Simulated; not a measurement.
Ti: single-point calculation (part 1 of 2)

Ti (slab, 16 atoms in the cell), computed with DFT PBE, scalar-relativistic, plane waves, PAW, spin-polarised.

The structure derives from an entry of the Crystallography Open Database. It belongs to a series of runs on one base structure; here: the slab alone at its places under the adsorbate. Figures and captions count atoms from 1; the log counts them from 0 in places.

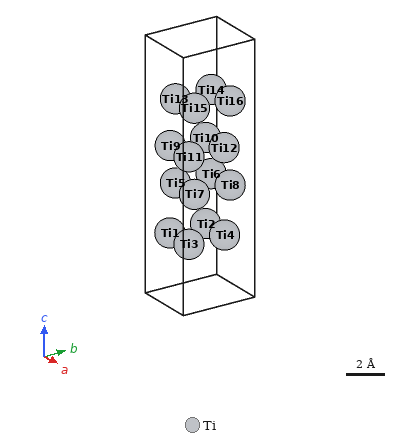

*The input geometry (spheres-only view of the cell of the calculation, with the vacuum cut short, seen slightly off an axis; atoms are numbered from 1 in the order of the input). An atom can appear more than once, as a periodic image.*

Key numbers

| quantity | value |
| --- | --- |
| outcome | converged |
| electrons treated | 192 |
| free energy | −39987.1232 eV |
| work function, top face | 4.28 eV |
| work function, bottom face | 4.22 eV |
| Fermi energy | 1.790 eV |
| gap on the k-point mesh | none (metallic) |
| net moment of the cell | −5.93 μB |
| integrated absolute moment | 7.05 μB |
| work function (upper face) | 4.28 eV |
| largest force (length of the vector) | 0.642 eV/Å |
| hardware | 4 threads of Intel Xeon (Granite Rapids), 16 GiB of memory available, shared host |
| wall time | 55 s (CPU time 3.6 min) |
| peak memory | 2.6 GiB |

Input file
```yaml
crystal:
  lattice:
    - [5.89999572, 0.0, 0.0]
    - [-2.94999786, 5.10954618, 0.0]
    - [0.0, 0.0, 27.469000193]
  atoms:
    - { symbol: Ti, position: [0.3333333334, 0.1666666666, 0.3276420669], spin: -0.72 }
    - { symbol: Ti, position: [0.3333333332, 0.6666666664, 0.3276420669], spin: -0.75 }
    - { symbol: Ti, position: [0.8333333336, 0.1666666666, 0.3276420669], spin: -0.72 }
    - { symbol: Ti, position: [0.8333333334, 0.6666666664, 0.3276420669], spin: -0.72 }
    - { symbol: Ti, position: [0.1666666666, 0.3333333332, 0.4129382177] }
    - { symbol: Ti, position: [0.1666666664, 0.833333333, 0.4129382177] }
    - { symbol: Ti, position: [0.6666666668, 0.3333333332, 0.4129382177] }
    - { symbol: Ti, position: [0.6666666666, 0.833333333, 0.4129382177] }
    - { symbol: Ti, position: [0.338387253, 0.1691936264, 0.5008117091] }
    - { symbol: Ti, position: [0.3333333332, 0.6666666664, 0.4982152842] }
    - { symbol: Ti, position: [0.8308063738, 0.1691936264, 0.5008117091] }
    - { symbol: Ti, position: [0.8308063736, 0.6616127468, 0.5008117091] }
    - { symbol: Ti, position: [0.1667562615, 0.333512523, 0.5797016094] }
    - { symbol: Ti, position: [0.1667562613, 0.8332437381, 0.5797016094] }
    - { symbol: Ti, position: [0.6666666668, 0.3333333332, 0.5836262425] }
    - { symbol: Ti, position: [0.6664874768, 0.8332437381, 0.5797016094] }
basis:
  ecutwfc: 420.0
  fft_grid_basis: typed
kpoints:
  mp_grid: { grid: [6, 6, 1] }
hamiltonian:
  xc: pbe
  pseudopotentials: { kind: paw }
scf:
  occupations: { method: gaussian, width: 0.1 }
output:
  forces: true
  eigenvalues: true
  populations: true
  write_density: true
  volumetric_format: npy
efield:
  axis: 3
  dipole_correction: true
  ramp_width: 0.04
magnetization:
  spin_polarized: true
```

Run as:
```bash
dft run input.yaml --threads 4 --pin off --max-ram 8847MiB --backend cpu --events-out ev --progress --plain --runs-dir out
```

Output
```
Engine: dft, x86_64-unknown-linux-gnu
Pseudopotentials: kind: paw
Pseudopotential: Ti, paw, valence charge 12, recommended cutoff 420 eV (normal), Ti.paw
Functional definition: PBE
  parameter kappa = 0.804
  parameter beta = 0.06672455060314922
  exchange = pbe_x(kappa = kappa, mu = beta*pi^2/3)
  correlation = pbe_c(beta = beta)
Crystal: 16 atoms, lattice volume = 828.089 Å³
Basis set: ecut = 420 eV, 16075 PW (Γ), exchange–correlation on 80×80×384 points (8 copies of the dense FFT grid, shifted against one another)
Bands: 117, of which v1, the nominal top of the filled ones, is band 96 counted from 1 (95 counted from 0)
Symmetry: 6 space group operations
k-points: 7 of 36 (time reversal used)
Non-local potential: Ti, projectors of the file, l = 0: 3, l = 1: 2, l = 2: 3, l = 3: 1
PAW form: soft (Blöchl's): semilocal exchange-correlation on the pseudo side does not see the compensation charge
PAW one-centre angular grid: Ti, 590 points (default); XC on 64 Gauss nodes
Initial density: superposition of atomic densities (neutral atoms: chi_scale 0, normalization atom)
Starting moments: Σ|m| = 2.91 μB on 4 of 16 sites
Initial wavefunctions: pseudopotential atomic-orbital guess
Functional: x = pbe(κ = 0.804, μ = 0.2195149727645171), c = pbe(β = 0.06672455060314922)
SCF iter   1: F=—  HF=-40000.627881 eV  |F-HF|=—  |Δ(HF+E_count)|=         —  Δρ=2.96e-2 (↑2.25e-2 ↓2.96e-2)  dr2=2.48e2  dr2_m=4.69e-1  M=-1.314 μB ∫|m|=1.400 μB  β_m=0.55  ethr=3.10e-3  p=0.000 e·Å  D=2.69e-6 V/Å  ΔV_dip=-0.00 eV  dr2_dipole=1.50e-1  V_vac-E_F(+/−)=7.91/7.91 eV  ⟨swp⟩=9.9  Hψ=7766  notcnv=0  defer=2
Mixer restart at iter 1: flushing history
efield: sawtooth ramp at fractional position 0.9356 (placed from the atoms, in the widest stretch of the axis that holds none; the zero of the levels goes with the place), width 0.0400; the density the first Hamiltonian is built on has a dipole p = 0.000 e·Å; the dipole correction subtracts the counter field D = 2.69e-6 V/Å, which shifts the + side's vacuum level by -0.00 eV against the − side's; the planar-averaged density in the ramp window peaks in size at 5.4e-6 e/Å³
preconditioner: auto → LDOS  [metal: Δε(μ)=0.022 eV  Ē_g=2.616 eV  σ=0.100 eV  W_gap=0.12  n_scr=114 (ndim 8)  ℏωp=10.3 eV  f_vac=0.578  D(μ)=32.19/eV (n_scr^D=280)]
spin=Collinear: LDOS preconditioning applied to the charge; magnetization (m = ρ↑ − ρ↓) channel mixes plain (no charge-response kernel on spin).
SCF iter   2: F=—  HF=-39991.380907 eV  |F-HF|=—  |Δ(HF+E_count)|=    9.25e0  Δρ=1.85e-2 (↑1.45e-2 ↓1.85e-2)  dr2=1.04e2  dr2_m=1.58e-1  M=-0.883 μB ∫|m|=1.027 μB  β_m=0.52  ethr=3.10e-3  p=0.051 e·Å  D=1.10e-2 V/Å  ΔV_dip=-0.30 eV  dr2_dipole=1.25e-1  V_vac-E_F(+/−)=6.32/6.62 eV  ⟨swp⟩=3.1  Hψ=2682  notcnv=0  defer=70
density mixer auto → msr1: a metal under ldos (density of states about μ 3.44 of a free-electron gas's, 114 screened modes)
SCF iter   3: F=—  HF=-39987.320966 eV  |F-HF|=—  |Δ(HF+E_count)|=    4.06e0  Δρ=6.63e-3 (↑6.51e-3 ↓6.63e-3)  dr2=2.04e1  dr2_m=1.36e-3  M=-0.332 μB ∫|m|=0.488 μB  β_m=0.53  ethr=3.10e-3  p=0.096 e·Å  D=2.11e-2 V/Å  ΔV_dip=-0.58 eV  dr2_dipole=4.21e0  V_vac-E_F(+/−)=3.62/4.20 eV  ⟨swp⟩=6.6  Hψ=5352  notcnv=1  defer=78
SCF iter   4: F=—  HF=-39986.977585 eV  |F-HF|=—  |Δ(HF+E_count)|=   3.43e-1  Δρ=2.66e-3 (↑2.58e-3 ↓2.66e-3)  dr2=2.64e0  dr2_m=5.89e-4  M=-0.556 μB ∫|m|=0.681 μB  β_m=0.70  ethr=3.10e-3  p=0.060 e·Å  D=1.30e-2 V/Å  ΔV_dip=-0.36 eV  dr2_dipole=1.06e0  V_vac-E_F(+/−)=4.30/4.66 eV  ⟨swp⟩=2.6  Hψ=2130  notcnv=0  defer=70
SCF iter   5: F=—  HF=-39987.012981 eV  |F-HF|=—  |Δ(HF+E_count)|=   3.54e-2  Δρ=9.91e-4 (↑9.91e-4 ↓8.89e-4)  dr2=3.45e-2  dr2_m=1.38e-3  M=-0.822 μB ∫|m|=0.920 μB  β_m=0.65  ethr=1.38e-3  p=0.023 e·Å  D=4.99e-3 V/Å  ΔV_dip=-0.14 eV  dr2_dipole=7.92e-4  V_vac-E_F(+/−)=4.48/4.62 eV  ⟨swp⟩=2.6  Hψ=1875  notcnv=0  defer=67
SCF iter   6: F=—  HF=-39987.017995 eV  |F-HF|=—  |Δ(HF+E_count)|=   5.01e-3  Δρ=7.88e-4 (↑6.27e-4 ↓7.88e-4)  dr2=1.14e-2  dr2_m=3.13e-3  M=-1.022 μB ∫|m|=1.121 μB  β_m=0.83  ethr=1.80e-5  p=0.016 e·Å  D=3.55e-3 V/Å  ΔV_dip=-0.10 eV  dr2_dipole=5.69e-4  V_vac-E_F(+/−)=4.48/4.58 eV  ⟨swp⟩=3.4  Hψ=2649  notcnv=0  defer=67
SCF iter   7: F=—  HF=-39987.031426 eV  |F-HF|=—  |Δ(HF+E_count)|=   1.34e-2  Δρ=1.13e-3 (↑1.05e-3 ↓1.13e-3)  dr2=7.42e-3  dr2_m=8.18e-3  M=-1.641 μB ∫|m|=1.765 μB  β_m=0.91  ethr=5.93e-6  p=0.015 e·Å  D=3.18e-3 V/Å  ΔV_dip=-0.09 eV  dr2_dipole=1.40e-7  V_vac-E_F(+/−)=4.41/4.50 eV  ⟨swp⟩=3.9  Hψ=3211  notcnv=0  defer=66
SCF iter   8: F=-39987.036039 eV  HF=-39987.051805 eV  |F-HF|=1.58e-2  |Δ(HF+E_count)|=   2.04e-2  Δρ=1.41e-3 (↑1.41e-3 ↓1.21e-3)  dr2=2.26e-2  dr2_m=9.39e-3  M=-2.432 μB ∫|m|=2.622 μB  β_m=0.54  ethr=3.86e-6  p=0.003 e·Å  D=6.64e-4 V/Å  ΔV_dip=-0.02 eV  dr2_dipole=1.97e-4  V_vac-E_F(+/−)=4.39/4.41 eV  ⟨swp⟩=3.6  Hψ=3431  notcnv=0  defer=66
SCF iter   9: F=-39987.067367 eV  HF=-39987.072256 eV  |F-HF|=4.89e-3  |Δ(HF+E_count)|=   2.05e-2  Δρ=1.16e-3 (↑9.61e-4 ↓1.16e-3)  dr2=6.91e-3  dr2_m=7.99e-3  M=-3.229 μB ∫|m|=3.508 μB  β_m=0.72  ethr=3.86e-6  p=-0.002 e·Å  D=-3.91e-4 V/Å  ΔV_dip=0.01 eV  dr2_dipole=2.99e-3  V_vac-E_F(+/−)=4.36/4.35 eV  ⟨swp⟩=3.6  Hψ=3550  notcnv=0  defer=66
SCF iter  10: F=-39987.081518 eV  HF=-39987.080565 eV  |F-HF|=9.53e-4  |Δ(HF+E_count)|=   8.31e-3  Δρ=9.55e-4 (↑8.80e-4 ↓9.55e-4)  dr2=2.15e-3  dr2_m=6.23e-3  M=-3.538 μB ∫|m|=3.878 μB  β_m=0.21  ethr=3.60e-6  p=-0.005 e·Å  D=-1.14e-3 V/Å  ΔV_dip=0.03 eV  dr2_dipole=1.09e-3  V_vac-E_F(+/−)=4.38/4.35 eV  ⟨swp⟩=2.4  Hψ=2220  notcnv=0  defer=63
SCF iter  11: F=-39987.088677 eV  HF=-39987.091230 eV  |F-HF|=2.55e-3  |Δ(HF+E_count)|=   1.07e-2  Δρ=7.11e-4 (↑7.11e-4 ↓6.90e-4)  dr2=4.74e-3  dr2_m=3.51e-3  M=-3.975 μB ∫|m|=4.413 μB  β_m=0.93  ethr=1.12e-6  p=-0.011 e·Å  D=-2.30e-3 V/Å  ΔV_dip=0.06 eV  dr2_dipole=1.95e-3  V_vac-E_F(+/−)=4.41/4.34 eV  ⟨swp⟩=3.7  Hψ=3292  notcnv=0  defer=63
SCF iter  12: F=-39986.934053 eV  HF=-39987.105312 eV  |F-HF|=1.71e-1  |Δ(HF+E_count)|=   1.41e-2  Δρ=8.35e-4 (↑3.98e-4 ↓8.35e-4)  dr2=1.21e-1  dr2_m=1.92e-3  M=-4.886 μB ∫|m|=5.543 μB  β_m=0.93  ethr=1.12e-6  p=-0.025 e·Å  D=-5.56e-3 V/Å  ΔV_dip=0.15 eV  dr2_dipole=5.48e-2  V_vac-E_F(+/−)=4.40/4.25 eV  ⟨swp⟩=4.7  Hψ=3949  notcnv=0  defer=60  recentre
SCF iter  13: F=-39987.050041 eV  HF=-39987.104284 eV  |F-HF|=5.42e-2  |Δ(HF+E_count)|=   1.03e-3  Δρ=6.50e-4 (↑2.99e-4 ↓6.50e-4)  dr2=4.01e-2  dr2_m=1.03e-3  M=-4.649 μB ∫|m|=5.260 μB  β_m=0.93  ethr=1.12e-6  p=-0.024 e·Å  D=-5.30e-3 V/Å  ΔV_dip=0.15 eV  dr2_dipole=1.66e-2  V_vac-E_F(+/−)=4.42/4.27 eV  ⟨swp⟩=3.9  Hψ=2777  notcnv=0  defer=61  recentre
SCF iter  14: F=-39987.045982 eV  HF=-39987.107173 eV  |F-HF|=6.12e-2  |Δ(HF+E_count)|=   2.89e-3  Δρ=7.05e-4 (↑3.36e-4 ↓7.05e-4)  dr2=4.59e-2  dr2_m=1.70e-3  M=-5.102 μB ∫|m|=5.867 μB  β_m=0.30  ethr=1.12e-6  p=-0.032 e·Å  D=-6.92e-3 V/Å  ΔV_dip=0.19 eV  dr2_dipole=1.87e-2  V_vac-E_F(+/−)=4.43/4.24 eV  ⟨swp⟩=3.6  Hψ=3435  notcnv=0  defer=61  recentre
SCF iter  15: F=-39987.102145 eV  HF=-39987.100518 eV  |F-HF|=1.63e-3  |Δ(HF+E_count)|=   6.66e-3  Δρ=6.01e-4 (↑5.62e-4 ↓6.01e-4)  dr2=1.07e-3  dr2_m=2.43e-3  M=-4.434 μB ∫|m|=5.002 μB  β_m=0.81  ethr=1.12e-6  p=-0.020 e·Å  D=-4.30e-3 V/Å  ΔV_dip=0.12 eV  dr2_dipole=4.68e-5  V_vac-E_F(+/−)=4.42/4.30 eV  ⟨swp⟩=4.3  Hψ=3646  notcnv=0  defer=63
SCF iter  16: F=-39987.103450 eV  HF=-39987.112777 eV  |F-HF|=9.33e-3  |Δ(HF+E_count)|=   1.23e-2  Δρ=4.82e-4 (↑3.00e-4 ↓4.82e-4)  dr2=8.16e-3  dr2_m=1.04e-3  M=-5.318 μB ∫|m|=6.153 μB  β_m=0.42  ethr=5.59e-7  p=-0.032 e·Å  D=-6.96e-3 V/Å  ΔV_dip=0.19 eV  dr2_dipole=2.56e-3  V_vac-E_F(+/−)=4.41/4.21 eV  ⟨swp⟩=4.6  Hψ=3998  notcnv=0  defer=60  recentre
SCF iter  17: F=-39987.110320 eV  HF=-39987.110523 eV  |F-HF|=2.03e-4  |Δ(HF+E_count)|=   2.25e-3  Δρ=5.40e-4 (↑5.13e-4 ↓5.40e-4)  dr2=1.71e-3  dr2_m=1.97e-3  M=-4.955 μB ∫|m|=5.638 μB  β_m=0.40  ethr=5.59e-7  p=-0.017 e·Å  D=-3.69e-3 V/Å  ΔV_dip=0.10 eV  dr2_dipole=3.11e-4  V_vac-E_F(+/−)=4.37/4.27 eV  ⟨swp⟩=4.4  Hψ=3733  notcnv=0  defer=57
SCF iter  18: F=-39987.113819 eV  HF=-39987.121692 eV  |F-HF|=7.87e-3  |Δ(HF+E_count)|=         —  Δρ=2.95e-4 (↑2.95e-4 ↓2.69e-4)  dr2=5.62e-3  dr2_m=5.15e-4  M=-5.669 μB ∫|m|=6.638 μB  β_m=0.63  ethr=5.59e-7  p=-0.015 e·Å  D=-3.25e-3 V/Å  ΔV_dip=0.09 eV  dr2_dipole=2.89e-3  V_vac-E_F(+/−)=4.31/4.22 eV  ⟨swp⟩=4.8  Hψ=3866  notcnv=0  defer=59
SCF iter  19: F=—  HF=-39987.113140 eV  |F-HF|=—  |Δ(HF+E_count)|=   8.55e-3  Δρ=1.25e-3 (↑7.65e-4 ↓1.25e-3)  dr2=1.10e-1  dr2_m=6.59e-3  M=-6.458 μB ∫|m|=7.884 μB  β_m=0.57  ethr=5.59e-7  p=0.000 e·Å  D=9.42e-5 V/Å  ΔV_dip=-0.00 eV  dr2_dipole=4.78e-2  V_vac-E_F(+/−)=4.18/4.18 eV  ⟨swp⟩=5.4  Hψ=4493  notcnv=0  defer=64  recentre
SCF iter  20: F=—  HF=-39987.121962 eV  |F-HF|=—  |Δ(HF+E_count)|=   8.82e-3  Δρ=4.63e-4 (↑2.61e-4 ↓4.63e-4)  dr2=1.85e-2  dr2_m=7.77e-4  M=-6.091 μB ∫|m|=7.287 μB  β_m=0.66  ethr=5.59e-7  p=-0.006 e·Å  D=-1.21e-3 V/Å  ΔV_dip=0.03 eV  dr2_dipole=7.15e-3  V_vac-E_F(+/−)=4.24/4.21 eV  ⟨swp⟩=4.6  Hψ=3879  notcnv=0  defer=62
SCF iter  21: F=—  HF=-39987.121797 eV  |F-HF|=—  |Δ(HF+E_count)|=   1.66e-4  Δρ=3.70e-4 (↑2.98e-4 ↓3.70e-4)  dr2=1.20e-2  dr2_m=6.99e-4  M=-6.122 μB ∫|m|=7.352 μB  β_m=0.65  ethr=5.59e-7  p=-0.004 e·Å  D=-9.47e-4 V/Å  ΔV_dip=0.03 eV  dr2_dipole=5.20e-3  V_vac-E_F(+/−)=4.24/4.21 eV  ⟨swp⟩=3.0  Hψ=2240  notcnv=0  defer=62
SCF iter  22: F=—  HF=-39987.123053 eV  |F-HF|=—  |Δ(HF+E_count)|=   1.26e-3  Δρ=7.45e-5 (↑7.45e-5 ↓6.38e-5)  dr2=1.65e-4  dr2_m=2.77e-5  M=-5.957 μB ∫|m|=7.086 μB  β_m=0.68  ethr=5.59e-7  p=-0.007 e·Å  D=-1.51e-3 V/Å  ΔV_dip=0.04 eV  dr2_dipole=4.38e-5  V_vac-E_F(+/−)=4.27/4.23 eV  ⟨swp⟩=3.7  Hψ=3323  notcnv=0  defer=62
SCF iter  23: F=—  HF=-39987.123151 eV  |F-HF|=—  |Δ(HF+E_count)|=   9.78e-5  Δρ=5.10e-5 (↑4.44e-5 ↓5.10e-5)  dr2=6.35e-5  dr2_m=1.57e-5  M=-5.911 μB ∫|m|=7.007 μB  β_m=0.84  ethr=8.61e-8  p=-0.009 e·Å  D=-1.96e-3 V/Å  ΔV_dip=0.05 eV  dr2_dipole=3.06e-5  V_vac-E_F(+/−)=4.28/4.23 eV  ⟨swp⟩=4.3  Hψ=3278  notcnv=0  defer=61
SCF iter  24: F=—  HF=-39987.123173 eV  |F-HF|=—  |Δ(HF+E_count)|=   2.19e-5  Δρ=3.15e-5 (↑3.14e-5 ↓3.15e-5)  dr2=4.41e-5  dr2_m=4.92e-6  M=-5.919 μB ∫|m|=7.020 μB  β_m=0.77  ethr=3.30e-8  p=-0.010 e·Å  D=-2.09e-3 V/Å  ΔV_dip=0.06 eV  dr2_dipole=1.44e-5  V_vac-E_F(+/−)=4.28/4.22 eV  ⟨swp⟩=2.8  Hψ=2152  notcnv=0  defer=61
SCF iter  25: F=—  HF=-39987.123167 eV  |F-HF|=—  |Δ(HF+E_count)|=   6.31e-6  Δρ=3.67e-5 (↑2.79e-5 ↓3.67e-5)  dr2=5.65e-5  dr2_m=6.95e-6  M=-5.910 μB ∫|m|=7.007 μB  β_m=0.83  ethr=2.30e-8  p=-0.010 e·Å  D=-2.21e-3 V/Å  ΔV_dip=0.06 eV  dr2_dipole=2.15e-5  V_vac-E_F(+/−)=4.29/4.22 eV  ⟨swp⟩=2.9  Hψ=2247  notcnv=0  defer=61
SCF iter  26: F=—  HF=-39987.123182 eV  |F-HF|=—  |Δ(HF+E_count)|=   1.49e-5  Δρ=9.34e-6 (↑7.15e-6 ↓9.34e-6)  dr2=1.18e-6  dr2_m=3.34e-7  M=-5.929 μB ∫|m|=7.040 μB  β_m=0.80  ethr=2.30e-8  p=-0.010 e·Å  D=-2.14e-3 V/Å  ΔV_dip=0.06 eV  dr2_dipole=1.43e-9  V_vac-E_F(+/−)=4.28/4.22 eV  ⟨swp⟩=3.0  Hψ=2282  notcnv=0  defer=61
SCF iter  27: F=—  HF=-39987.123183 eV  |F-HF|=—  |Δ(HF+E_count)|=   1.17e-6  Δρ=3.32e-6 (↑3.32e-6 ↓3.00e-6)  dr2=2.76e-7  dr2_m=4.00e-8  M=-5.932 μB ∫|m|=7.044 μB  β_m=0.75  ethr=6.16e-10  p=-0.010 e·Å  D=-2.11e-3 V/Å  ΔV_dip=0.06 eV  dr2_dipole=2.07e-8  V_vac-E_F(+/−)=4.28/4.22 eV  ⟨swp⟩=4.2  Hψ=3400  notcnv=0  defer=61
SCF iter  28: F=—  HF=-39987.123183 eV  |F-HF|=—  |Δ(HF+E_count)|=   2.13e-7  Δρ=1.74e-6 (↑1.74e-6 ↓1.63e-6)  dr2=5.33e-8  dr2_m=1.85e-8  M=-5.932 μB ∫|m|=7.044 μB  β_m=0.88  ethr=1.44e-10  p=-0.010 e·Å  D=-2.10e-3 V/Å  ΔV_dip=0.06 eV  dr2_dipole=2.51e-8  V_vac-E_F(+/−)=4.28/4.22 eV  ⟨swp⟩=3.8  Hψ=3439  notcnv=0  defer=61
SCF iter  29: F=—  HF=-39987.123183 eV  |F-HF|=—  |Δ(HF+E_count)|=   5.38e-8  Δρ=1.23e-6 (↑1.23e-6 ↓1.20e-6)  dr2=4.43e-8  dr2_m=5.33e-9  M=-5.932 μB ∫|m|=7.044 μB  β_m=0.94  ethr=2.77e-11  p=-0.010 e·Å  D=-2.09e-3 V/Å  ΔV_dip=0.06 eV  dr2_dipole=7.38e-10  V_vac-E_F(+/−)=4.28/4.22 eV  ⟨swp⟩=22.6  Hψ=7997  notcnv=0
SCF iter  30: F=-39987.123183 eV  HF=-39987.123183 eV  |F-HF|=4.89e-9  |Δ(HF+E_count)|=   2.92e-8  Δρ=6.44e-7 (↑6.42e-7 ↓6.44e-7)  dr2=1.68e-8  dr2_m=1.31e-9  M=-5.932 μB ∫|m|=7.044 μB  ethr=2.31e-11  p=-0.010 e·Å  D=-2.09e-3 V/Å  ΔV_dip=0.06 eV  dr2_dipole=1.00e-9  V_vac-E_F(+/−)=4.28/4.22 eV  ⟨swp⟩=4.6  Hψ=4196  notcnv=0
SCF 1 converged in 30 iterations: F = -39987.123183 eV  dr2 = 1.68e-8
  greatest PAW one-centre occupation: 0.999 electrons in one spin orbital (limit 2), on the Ti atom at site 9 (counted from 0), in its partial waves of l = 0
```

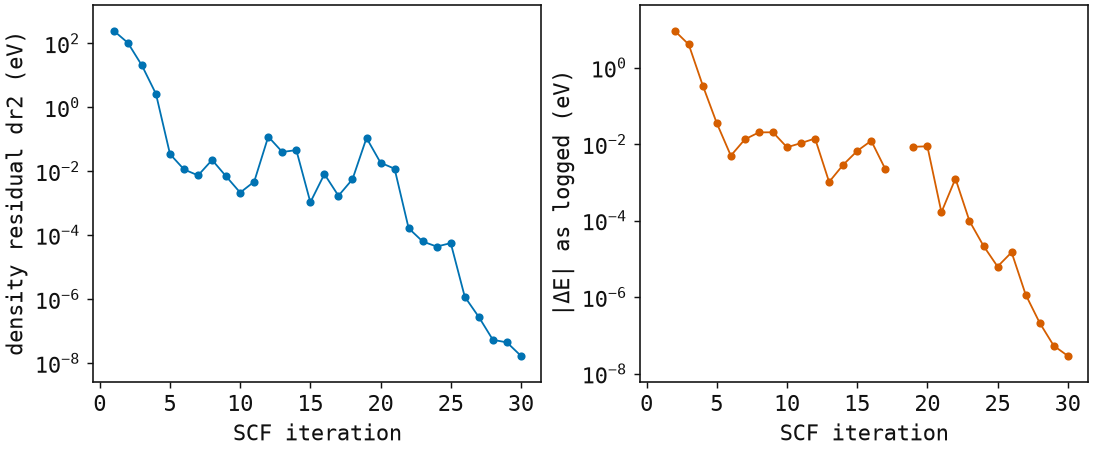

*Convergence of the self-consistent field: density residual dr2 and size of the energy change against the SCF iteration.*

The residual falls unevenly and jumps up by a factor of two or more 6 times on the way down.
